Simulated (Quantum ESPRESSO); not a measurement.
# Titanium (P6_3/mmc): phonons by level of theory

Wanted: the same phonon run on Titanium (P6_3/mmc) at several levels.

Main program and level: Quantum ESPRESSO 7.5; DFT LDA, scalar-relativistic, plane waves, PseudoDojo norm-conserving pseudopotentials.

### Step 1. Set-up

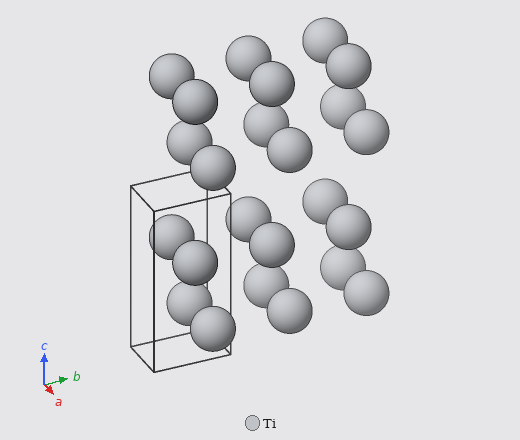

The cell as given, slightly off an axis (titanium light grey). 2×3×2 cells are drawn.

Structure file:

```
Ti
1.0
     2.95000    0.00000    0.00000
    -1.47500    2.55477    0.00000
     0.00000    0.00000    4.68000
Ti
2
Cartesian
  0.0000 1.7032 1.1700
  1.4750 0.8516 3.5100
```

### Step 2. A first look

Before anything dear is run, a loose run with smearing shows whether this is a metal and how far the cell is from rest.

The input, probe.in:

```
&CONTROL
  calculation = 'scf'
  prefix      = 'x'
  outdir      = './tmp'
  pseudo_dir  = './pseudo'
  tprnfor     = .true.
  tstress     = .true.
  verbosity   = 'high'
/
&SYSTEM
  ibrav       = 4
  celldm(1)   = 5.57469207
  celldm(3)   = 1.58644068
  nat         = 2
  ntyp        = 1
  ecutwfc     = 84.0
  occupations = 'smearing'
  smearing    = 'gaussian'
  degauss     = 0.01
/
&ELECTRONS
  conv_thr         = 1.0d-07
  mixing_beta      = 0.7
  electron_maxstep = 100
/
ATOMIC_SPECIES
 Ti     47.8670  Ti.upf
ATOMIC_POSITIONS crystal
 Ti     0.333333333   0.666666667   0.250000000
 Ti     0.666666667   0.333333333   0.750000000
K_POINTS automatic
 9 9 4 0 0 0
```

Launch:

```bash
OMP_NUM_THREADS=1 mpirun -n 4 pw.x -nk 4 -in probe.in > probe.out
```

Output:

```text
[banners, grids, parts of the stress and lines that vanish by symmetry left out]
Program PWSCF v.7.5
     bravais-lattice index     =            4
     lattice parameter (alat)  =       5.5747  a.u.
[...]
kinetic-energy cutoff     =      84.0000  Ry
     charge density cutoff     =     336.0000  Ry
     scf convergence threshold =      1.0E-07
[...]
Exchange-correlation= SLA  PW   NOGX NOGC
                           (   1   4   0   0   0   0   0)
[...]
24 Sym. Ops., with inversion, found (12 have fractional translation)
[...]
(     0          1          0      )
                  (     0          0          1      )
[...]
(  0.0000000  1.0000000  0.0000000 )
                  (  0.0000000  0.0000000  1.0000000 )
[...]
(     0         -1          0      )       (  0.0000000 )
[...]
(  0.0000000  0.0000000  1.0000000 )
[...]
(    -1          0          0      )
                  (     0          0          1      )
[...]
( -0.8660254 -0.5000000  0.0000000 )
                  (  0.0000000  0.0000000  1.0000000 )
[...]
number of k points=    36  Gaussian smearing, width (Ry)=  0.0100
[...]
End of self-consistent calculation
[...]
the Fermi energy is    12.8327 ev
!    total energy              =    -237.37610936 Ry
[...]
convergence has been achieved in   8 iterations
[...]
atom    1 type  1   force =     0.00000000    0.00000000    0.00000000
     atom    2 type  1   force =     0.00000000    0.00000000    0.00000000
[...]
Total force =     0.000000     Total SCF correction =     0.000000
[...]
total   stress  (Ry/bohr**3)                   (kbar)     P=      -98.79
[...]
XML data file, charge density, pseudopotentials, collected wavefunctions

   JOB DONE.
```

It took 40 s on 4 MPI ranks of Intel Xeon at 2.50GHz (Skylake/Cascade Lake), shared host.

Numbers from this step:

```yaml
volume_per_atom: 17.64 Å³
pressure: -9.879 GPa
gap_on_the_k_mesh: 0 eV
```

No gap opens on this mesh, so smearing is kept; the start stands at -9.9 GPa.

### Step 3. Relaxing the cell and atoms

The relaxation runs at a cutoff a fifth above that of the response, since stress converges more slowly with the basis than frequencies do. Forces and stress are brought to rest with tight thresholds.

The input, relax.in:

```
&CONTROL
  calculation   = 'vc-relax'
  prefix        = 'x'
  outdir        = './tmp'
  pseudo_dir    = './pseudo'
  tprnfor       = .true.
  tstress       = .true.
  forc_conv_thr = 2.0d-05
  etot_conv_thr = 1.0d-07
  nstep         = 40
/
&SYSTEM
  ibrav       = 4
  celldm(1)   = 5.57469207
  celldm(3)   = 1.58644068
  nat         = 2
  ntyp        = 1
  ecutwfc     = 101
  occupations = 'smearing'
  smearing    = 'mv'
  degauss     = 0.02
/
&ELECTRONS
  conv_thr         = 1.0d-11
  mixing_beta      = 0.7
  electron_maxstep = 100
/
&IONS
/
&CELL
  press_conv_thr = 0.2
/
ATOMIC_SPECIES
 Ti     47.8670  Ti.upf
ATOMIC_POSITIONS crystal
 Ti     0.333333333   0.666666667   0.250000000
 Ti     0.666666667   0.333333333   0.750000000
K_POINTS automatic
 15 15 8 0 0 0
```

Launch:

```bash
OMP_NUM_THREADS=1 mpirun -n 4 pw.x -nk 4 -in relax.in > relax.out
```

Output:

```text
[banners, grids, parts of the stress and lines that vanish by symmetry left out]
[banner, memory and clock lines left out]
Program PWSCF v.7.5

[...]
kinetic-energy cutoff     =     101.0000  Ry
     charge density cutoff     =     404.0000  Ry
     scf convergence threshold =      1.0E-11
[...]
energy convergence thresh.=      1.0E-07
     force convergence thresh. =      2.0E-05
     press convergence thresh. =      2.0E-01
     Exchange-correlation= SLA  PW   NOGX NOGC
                           (   1   4   0   0   0   0   0)
[...]
24 Sym. Ops., with inversion, found (12 have fractional translation)
[...]
number of k points=   135  Marzari-Vanderbilt smearing, width (Ry)=  0.0200
[...]
End of self-consistent calculation
[...]
the Fermi energy is    12.8332 ev
!    total energy              =    -237.37506578 Ry
[...]
convergence has been achieved in  13 iterations
[...]
atom    1 type  1   force =     0.00000000    0.00000000    0.00000000
     atom    2 type  1   force =     0.00000000   -0.00000000    0.00000000
     Total force =     0.000000     Total SCF correction =     0.000000
[...]
total   stress  (Ry/bohr**3)                   (kbar)     P=      -98.06
[...]
number of bfgs steps    =   0
[...]
CELL_PARAMETERS (alat=  5.57469207)
[...]
ATOMIC_POSITIONS (crystal)
Ti               0.3333333330        0.6666666670        0.2500000000
Ti               0.6666666670        0.3333333330        0.7500000000
[...]
New effective cutoffs (rho, wfc):  418.20  104.62
[...]
End of self-consistent calculation
[...]
the Fermi energy is    13.6358 ev
!    total energy              =    -237.38094505 Ry
[...]
convergence has been achieved in   9 iterations
[...]
atom    1 type  1   force =     0.00000000    0.00000000   -0.00000000
     atom    2 type  1   force =    -0.00000000   -0.00000000    0.00000000
     Total force =     0.000000     Total SCF correction =     0.000000
[...]
total   stress  (Ry/bohr**3)                   (kbar)     P=      -47.49
[...]
number of bfgs steps    =   1
[...]
CELL_PARAMETERS (alat=  5.57469207)
[...]
ATOMIC_POSITIONS (crystal)
Ti               0.3333333330        0.6666666670        0.2500000000
Ti               0.6666666670        0.3333333330        0.7500000000
[...]
New effective cutoffs (rho, wfc):  431.63  108.03
[...]
End of self-consistent calculation
[...]
the Fermi energy is    14.3854 ev
!    total energy              =    -237.38240517 Ry
[...]
convergence has been achieved in  10 iterations
[...]
atom    1 type  1   force =     0.00000000    0.00000000   -0.00000000
     atom    2 type  1   force =    -0.00000000   -0.00000000    0.00000000
     Total force =     0.000000     Total SCF correction =     0.000000
[...]
total   stress  (Ry/bohr**3)                   (kbar)     P=        6.49
[...]
number of bfgs steps    =   2
[...]
CELL_PARAMETERS (alat=  5.57469207)
[...]
ATOMIC_POSITIONS (crystal)
[...]
New effective cutoffs (rho, wfc):  430.14  107.66
[...]
End of self-consistent calculation
[...]
the Fermi energy is    14.2960 ev
!    total energy              =    -237.38242931 Ry
[...]
total   stress  (Ry/bohr**3)                   (kbar)     P=       -0.01
[...]
number of bfgs steps    =   4
[...]
CELL_PARAMETERS (alat=  5.57469207)
[...]
ATOMIC_POSITIONS (crystal)
[...]
New effective cutoffs (rho, wfc):  430.45  107.75
[...]
the Fermi energy is    14.3015 ev
!    total energy              =    -237.38242983 Ry
[...]
convergence has been achieved in   5 iterations
[...]
atom    1 type  1   force =    -0.00000000   -0.00000000    0.00000000
     atom    2 type  1   force =     0.00000000    0.00000000   -0.00000000
     Total force =     0.000000     Total SCF correction =     0.000000
[...]
total   stress  (Ry/bohr**3)                   (kbar)     P=        0.11
[...]
number of bfgs steps    =   5
[...]
CELL_PARAMETERS (alat=  5.57469207)
[...]
ATOMIC_POSITIONS (crystal)
[...]
New effective cutoffs (rho, wfc):  430.68  107.83
[...]
the Fermi energy is    14.3014 ev
!    total energy              =    -237.38243002 Ry
[...]
convergence has been achieved in   5 iterations
[...]
atom    1 type  1   force =     0.00000000    0.00000000   -0.00000000
     atom    2 type  1   force =    -0.00000000   -0.00000000    0.00000000
     Total force =     0.000000     Total SCF correction =     0.000000
[...]
total   stress  (Ry/bohr**3)                   (kbar)     P=        0.12
[...]
number of bfgs steps    =   6
[...]
CELL_PARAMETERS (alat=  5.57469207)
[...]
ATOMIC_POSITIONS (crystal)
[...]
New effective cutoffs (rho, wfc):  430.69  107.83
[...]
End of self-consistent calculation
[...]
the Fermi energy is    14.3004 ev
!    total energy              =    -237.38243003 Ry
[...]
convergence has been achieved in   4 iterations
[...]
atom    1 type  1   force =    -0.00000000   -0.00000000    0.00000000
     atom    2 type  1   force =     0.00000000    0.00000000   -0.00000000
     Total force =     0.000000     Total SCF correction =     0.000000
[...]
total   stress  (Ry/bohr**3)                   (kbar)     P=        0.04
[...]
bfgs converged in   8 scf cycles and   7 bfgs steps
[...]
End of BFGS Geometry Optimization
     Final enthalpy           =    -237.3824300296 Ry
     File ./tmp/x.bfgs deleted, as requested
[...]
CELL_PARAMETERS (alat=  5.57469207)
[...]
ATOMIC_POSITIONS (crystal)
Ti               0.3333333330        0.6666666670        0.2500000000
Ti               0.6666666670        0.3333333330        0.7500000000
[...]
Final scf calculation at the relaxed structure.
[...]
kinetic-energy cutoff     =     101.0000  Ry
     charge density cutoff     =     404.0000  Ry
     scf convergence threshold =      1.0E-13
[...]
press convergence thresh. =      2.0E-01
     Exchange-correlation= SLA  PW   NOGX NOGC
                           (   1   4   0   0   0   0   0)
[...]
24 Sym. Ops., with inversion, found (12 have fractional translation)
[...]
number of k points=   135  Marzari-Vanderbilt smearing, width (Ry)=  0.0200
[...]
c_bands:  1 eigenvalues not converged
     c_bands:  1 eigenvalues not converged
     c_bands:  1 eigenvalues not converged
     c_bands:  2 eigenvalues not converged
[...]
c_bands:  1 eigenvalues not converged
     c_bands:  1 eigenvalues not converged
[...]
End of self-consistent calculation
[...]
the Fermi energy is    14.3004 ev
!    total energy              =    -237.38241993 Ry
[...]
convergence has been achieved in  21 iterations
[...]
atom    1 type  1   force =    -0.00000000   -0.00000000    0.00000000
     atom    2 type  1   force =     0.00000000    0.00000000   -0.00000000
     Total force =     0.000000     Total SCF correction =     0.000000
[...]
total   stress  (Ry/bohr**3)                   (kbar)     P=        0.01
[...]
XML data file, charge density, pseudopotentials, collected wavefunctions
```

Run time: 19 min. Hardware: 4 MPI ranks; 57 min of CPU time.

Relaxation path:

```
step  energy less that of the first step (eV)  largest force (eV/Å)  pressure (GPa)  volume (Å³)
   1                                   0.0000                0.0000           -9.81        35.27
   2                                  -0.0800                0.0000           -4.75        33.54
   3                                  -0.0999                0.0000            0.65        32.06
   4                                  -0.1002                0.0000           -0.03        32.23
   5                                  -0.1002                0.0000            0.00        32.22
   6                                  -0.1002                0.0000            0.01        32.22
   7                                  -0.1002                0.0000            0.01        32.22
   8                                  -0.1002                0.0000            0.00        32.22
   9                                  -0.1001                0.0000            0.00        32.22
```

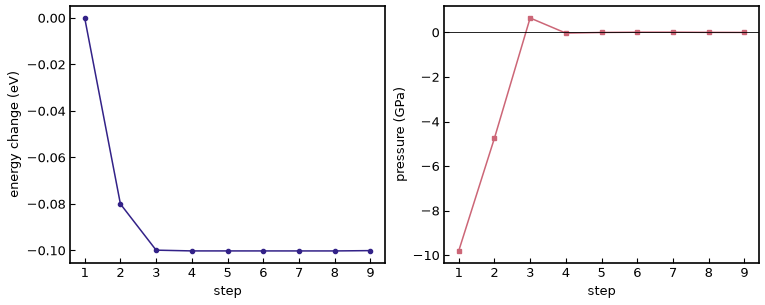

Energy and pressure along the relaxation.

```
conventional cell, symmetrised  before  after  change
                         a (Å)   2.950  2.866  -2.8 %
                         b (Å)   2.950  2.866  -2.8 %
                         c (Å)   4.680  4.529  -3.2 %
              volume (Å³/atom)   17.64  16.11  -8.7 %
```

The relaxed structure:

```xyz
2
Lattice="2.8660 0.0000 0.0000 -1.4330 2.4820 0.0000 0.0000 0.0000 4.5293" Properties=species:S:1:pos:R:3 pbc="T T T"
Ti    0.0000    1.6547    1.1323
Ti    1.4330    0.8273    3.3970
```

The last row of the table of steps is pw.x's closing run on a basis chosen anew for the final cell, so its energy can jump.

Read from the output:

```
volume per atom : 16.11 Å³
pressure        : 0.001 GPa
```

The volume changes by -8.7 % from the cell with which this run began.

### Step 4. Self-consistent run for the response

Perturbation theory inherits every error of the wavefunctions, so the threshold is set near the limit of the arithmetic. Smearing stays on, as the first look found no gap above 0.3 eV.

The input, scf.in:

```
&CONTROL
  calculation = 'scf'
  prefix      = 'x'
  outdir      = './tmp'
  pseudo_dir  = './pseudo'
  tprnfor     = .true.
  tstress     = .true.
/
&SYSTEM
  ibrav       = 4
  celldm(1)   = 5.41597162
  celldm(3)   = 1.58034243
  nat         = 2
  ntyp        = 1
  ecutwfc     = 84.0
  occupations = 'smearing'
  smearing    = 'mv'
  degauss     = 0.02
/
&ELECTRONS
  conv_thr         = 1.0d-12
  mixing_beta      = 0.7
  electron_maxstep = 100
/
ATOMIC_SPECIES
 Ti     47.8670  Ti.upf
ATOMIC_POSITIONS crystal
 Ti     0.333333333   0.666666667   0.250000000
 Ti     0.666666667   0.333333333   0.750000000
K_POINTS automatic
 16 16 8 0 0 0
```

Launch:

```bash
OMP_NUM_THREADS=1 mpirun -n 4 pw.x -nk 4 -in scf.in > scf.out
```

Output:

```text
[banners, grids, parts of the stress and lines that vanish by symmetry left out]
[banner, memory and clock lines left out]
Program PWSCF v.7.5

[...]
kinetic-energy cutoff     =      84.0000  Ry
     charge density cutoff     =     336.0000  Ry
     scf convergence threshold =      1.0E-12
[...]
Exchange-correlation= SLA  PW   NOGX NOGC
                           (   1   4   0   0   0   0   0)
[...]
24 Sym. Ops., with inversion, found (12 have fractional translation)
[...]
number of k points=   150  Marzari-Vanderbilt smearing, width (Ry)=  0.0200
[...]
End of self-consistent calculation
[...]
the Fermi energy is    14.2999 ev
!    total energy              =    -237.38237997 Ry
[...]
convergence has been achieved in  12 iterations
[...]
atom    1 type  1   force =     0.00000000    0.00000000    0.00000000
     atom    2 type  1   force =     0.00000000    0.00000000    0.00000000
     Total force =     0.000000     Total SCF correction =     0.000000
[...]
total   stress  (Ry/bohr**3)                   (kbar)     P=        0.09
[...]
XML data file, charge density, pseudopotentials, collected wavefunctions
```

It took 1.8 min on 4 MPI ranks; 5.6 min of CPU time.

This step gave:

| Quantity | Value |
| --- | --- |
| pressure | 0.009 GPa |

The cell stands at 0.009 GPa, close enough for phonons.

(Continued in part 2 of 4.)

[Host names and launcher messages were left out of these logs when they were recorded.]

[Logs are printed without paths, hosts, clocks, repeated set-up lines and the standing remarks that a program may print on its own settings, such as how far it seeks lower states.]

[Hosts, paths, dates, database ids (printed as entryN), source tags and the programs' standing remarks are cut or masked in the printed files.]
